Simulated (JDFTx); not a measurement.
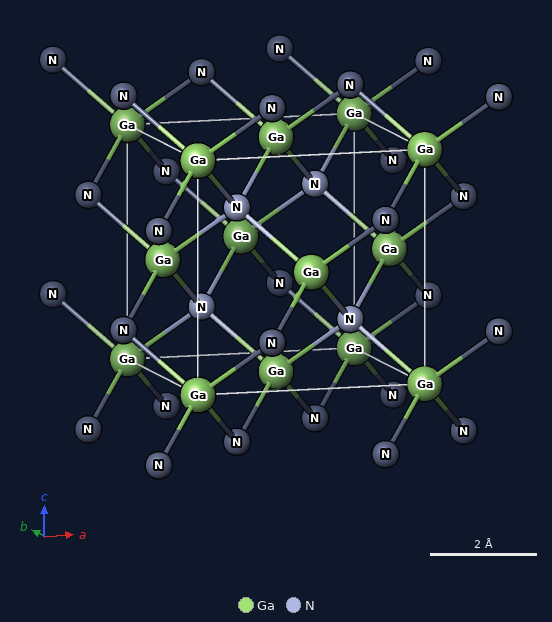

The structure as given in the input (ball-and-stick view of the cell 4 times as large as that of the calculation, set on its symmetry axes, seen slightly off an axis; neighbours outside the cell are drawn fainter). Near neighbours in the crystal (not all of them lie inside the picture): Ga has 4 N at 1.95 Å; N has 4 Ga at 1.95 Å.

## Wannier calculation, with input and output: GaN

System: GaN (F-43m, 2 atoms in the cell).
Method: Kohn-Sham DFT of a periodic cell, PBE, PseudoDojo-SR-PBE-0.5-standard, no spin polarisation (JDFTx 1.7.0 (patched build)).

The structure derives from a Materials Project entry.

Input file
```
lattice \
    0.0000000000     4.2584989699     4.2584989699 \
    4.2584989699     0.0000000000     4.2584989699 \
    4.2584989699     4.2584989699     0.0000000000
coords-type Cartesian
ion Ga     0.0000000000     0.0000000000     0.0000000000 1
ion N      2.1292494849     2.1292494849     2.1292494849 1

ion-species pseudo/Ga.upf
ion-species pseudo/N.upf
elec-cutoff 42 336
elec-ex-corr gga-PBE
kpoint-folding 5 5 5
elec-smearing Fermi 0.0018374661
elec-n-bands 15
forces-output-coords Cartesian

wannier-initial-state run.$VAR
wannier-dump-name wannier.$VAR
wannier localizationMeasure RealSpace bStart 6 saveWfnsRealSpace no
wannier-minimize nIterations 1000 energyDiffThreshold 1e-6
wannier-center Gaussian 0.3160 0.3102 0.2596 1.2
wannier-center Gaussian 0.0927 0.3319 0.3073 1.2
wannier-center Gaussian 0.2944 0.0547 0.3372 1.2
```

Hardware: 1 thread of Intel Xeon (Sapphire Rapids), 16 GiB of memory available, shared host.

Launch command:
```bash
wannier -c 1 -i wannier.in -o wannier.out
```

The program's output
```
*************** JDFTx 1.7.0 (patched build) ***************

Input parsed successfully to the following command list (including defaults):
[... the input with its defaults ...]

---------- Setting up symmetries ----------

Found 48 point-group symmetries of the bravais lattice
Found 24 space-group symmetries with basis
Applied RMS atom displacement 4.33014e-11 bohrs to make symmetries exact.

---------- Initializing the Grid ----------
R =
[            0       4.2585       4.2585  ]
[       4.2585            0       4.2585  ]
[       4.2585       4.2585            0  ]
unit cell volume = 154.454
G =
[  -0.737723   0.737723   0.737723  ]
[   0.737723  -0.737723   0.737723  ]
[   0.737723   0.737723  -0.737723  ]
Minimum fftbox size, Smin = [  52  52  52  ]
Chosen fftbox size, S = [  54  54  54  ]

---------- Initializing tighter grid for wavefunction operations ----------
R =
[            0       4.2585       4.2585  ]
[       4.2585            0       4.2585  ]
[       4.2585       4.2585            0  ]
unit cell volume = 154.454
G =
[  -0.737723   0.737723   0.737723  ]
[   0.737723  -0.737723   0.737723  ]
[   0.737723   0.737723  -0.737723  ]
Minimum fftbox size, Smin = [  36  36  36  ]
Chosen fftbox size, S = [  36  36  36  ]

---------- Exchange Correlation functional ----------
Initalized PBE GGA exchange.
Initalized PBE GGA correlation.

---------- Setting up pseudopotentials ----------
Width of ionic core gaussian charges (only for fluid interactions / plotting) set to 0

Reading pseudopotential file 'pseudo/Ga.upf':
  'Ga' pseudopotential, 'PBE' functional
  Generated using ONCVPSP code by D. R. Hamann
  13 valence electrons, 3 orbitals, 6 projectors, 1001 radial grid points, with lMax = 2
    3D    l: 2   occupation: 10.0   eigenvalue: -0.703915
    4S    l: 0   occupation:  2.0   eigenvalue: -0.328859
    4P    l: 1   occupation:  1.0   eigenvalue: -0.094784
  Core radius for overlap checks: 1.84 bohrs.

Reading pseudopotential file 'pseudo/N.upf':
  'N' pseudopotential, 'PBE' functional
  Generated using ONCVPSP code by D. R. Hamann
  5 valence electrons, 2 orbitals, 4 projectors, 1001 radial grid points, with lMax = 1
    2S    l: 0   occupation:  2.0   eigenvalue: -0.682907
    2P    l: 1   occupation:  3.0   eigenvalue: -0.260548
  Core radius for overlap checks: 1.31 bohrs.

Initialized 2 species with 2 total atoms.

Folded 1 k-points by 5x5x5 to 125 k-points.

---------- Setting up k-points, bands, fillings ----------
Adding inversion symmetry to k-mesh for non-inversion-symmetric unit cell.
Reduced to 10 k-points under symmetry.
Computing the number of bands and number of electrons
Reading initial fillings from 'run.fillings'.
nElectrons:  18.000000   nBands: 15   nStates: 10

----- Setting up reduced wavefunction bases (one per k-point) -----
average nbasis = 2004.664 , ideal nbasis = 2008.018

---------- Setting up ewald sum ----------
Optimum gaussian width for ewald sums = 1.934137 bohr.
Real space sum over 1331 unit cells with max indices [  5  5  5  ]
Reciprocal space sum over 2197 terms with max indices [  6  6  6  ]

---------- Allocating electronic variables ----------
Reading eigenvalues from 'run.eigenvals'.
Initializing wave functions:  reading from 'run.wfns'

----- Initializing Supercell corresponding to k-point mesh -----
Lattice vector linear combinations in supercell:
[   5   0   0  ]
[   0   5   0  ]
[   0   0   5  ]
Supercell lattice vectors:
[  0  21.2925  21.2925  ]
[  21.2925  0  21.2925  ]
[  21.2925  21.2925  0  ]

---------- Initializing Wannier Function solver ----------

---------- Initializing supercell grid for Wannier functions ----------
R =
[            0      21.2925      21.2925  ]
[      21.2925            0      21.2925  ]
[      21.2925      21.2925            0  ]
unit cell volume = 19306.8
G =
[  -0.147545   0.147545   0.147545  ]
[   0.147545  -0.147545   0.147545  ]
[   0.147545   0.147545  -0.147545  ]
Minimum fftbox size, Smin = [  88  88  88  ]
Chosen fftbox size, S = [  90  90  90  ]
Constructing Wigner-Seitz cell: 12 faces (12 quadrilaterals, 0 hexagons)
nbasis = 2733 for k = [   0.000   0.000   0.000  ]
nbasis = 250583 for k = [   0.000   0.000   0.000  ]

WannierMinimize: Iter:   0  Omega:  9.353163160936580e+01  |grad|_K:  7.156e+00
WannierMinimize: Iter:   1  Omega:  8.065351796013994e+01  |grad|_K:  8.748e+00  alpha:  1.000e+00  linmin:  4.962e-01
WannierMinimize: Iter:   2  Omega:  6.770660587880718e+01  |grad|_K:  3.063e+00  alpha:  1.000e+00  linmin: -5.578e-01
WannierMinimize: Iter:   3  Omega:  6.401950750943560e+01  |grad|_K:  2.169e+00  alpha:  1.000e+00  linmin: -5.239e-01
WannierMinimize: Iter:   4  Omega:  6.096819223569550e+01  |grad|_K:  2.482e+00  alpha:  1.000e+00  linmin: -1.519e-01
WannierMinimize: Iter:   5  Omega:  5.891667339100626e+01  |grad|_K:  3.926e+00  alpha:  1.000e+00  linmin:  1.043e-01
WannierMinimize: Iter:   6  Omega:  5.622555119045288e+01  |grad|_K:  2.501e+00  alpha:  1.000e+00  linmin: -6.225e-01
WannierMinimize: Iter:   7  Omega:  5.215185820937286e+01  |grad|_K:  3.284e+00  alpha:  1.000e+00  linmin: -6.498e-02
WannierMinimize: Iter:   8  Omega:  4.893440389245119e+01  |grad|_K:  3.436e+00  alpha:  1.000e+00  linmin: -2.648e-01
WannierMinimize: Iter:   9  Omega:  4.546986898048213e+01  |grad|_K:  3.780e+00  alpha:  1.000e+00  linmin:  1.937e-01
[... 36 further cycles ...]
WannierMinimize: Iter:  46  Omega:  1.854179962860231e+01  |grad|_K:  8.770e-02  alpha:  1.000e+00  linmin:  1.552e-02
WannierMinimize: Iter:  47  Omega:  1.854058633962254e+01  |grad|_K:  3.898e-02  alpha:  1.000e+00  linmin: -9.962e-02
WannierMinimize: Iter:  48  Omega:  1.853992851401973e+01  |grad|_K:  2.430e-02  alpha:  1.000e+00  linmin: -9.329e-02
WannierMinimize: Iter:  49  Omega:  1.853973269265178e+01  |grad|_K:  2.244e-02  alpha:  1.000e+00  linmin: -3.819e-03
WannierMinimize: Iter:  50  Omega:  1.853970838419173e+01  |grad|_K:  2.435e-02  alpha:  1.000e+00  linmin:  1.065e-01
WannierMinimize: Iter:  51  Omega:  1.853964746774960e+01  |grad|_K:  5.230e-03  alpha:  1.000e+00  linmin: -7.089e-02
WannierMinimize: Iter:  52  Omega:  1.853964029272498e+01  |grad|_K:  3.318e-03  alpha:  1.000e+00  linmin: -6.395e-01
WannierMinimize: Iter:  53  Omega:  1.853963440803478e+01  |grad|_K:  2.173e-03  alpha:  1.000e+00  linmin: -1.585e-01
WannierMinimize: Iter:  54  Omega:  1.853963358733770e+01  |grad|_K:  2.097e-03  alpha:  3.953e-01  linmin:  8.050e-08
WannierMinimize: Iter:  55  Omega:  1.853963279812136e+01  |grad|_K:  1.391e-03  alpha:  1.000e+00  linmin: -2.545e-01
WannierMinimize: Converged (|Delta Omega|<1.000000e-06 for 2 iters).

Optimum spread:
	Omega:  1.853963279812136e+01
	OmegaI: 1.813448315556699e+01

Centers in cartesian coords:
	[ 1.86793 2.16544 2.16595 ] spread: 6.18662 bohr^2
	[ -1.99786 1.92195 -1.96224 ] spread: 6.17706 bohr^2
	[ -1.99529 -1.95936 1.92443 ] spread: 6.17596 bohr^2
Dumping 'wannier.mlwfH' ... done. Relative discarded imaginary part: 5.753400e-09
Done!
```

Summary

| quantity | value |
| --- | --- |
| outcome | converged |
| space group (tolerance 0.01 Å) | F-43m (216) |
| wall time | 22 s |
| peak memory | 0.16 GiB |

Points of doubt noted for this run: coarse mesh; may be a local minimum.
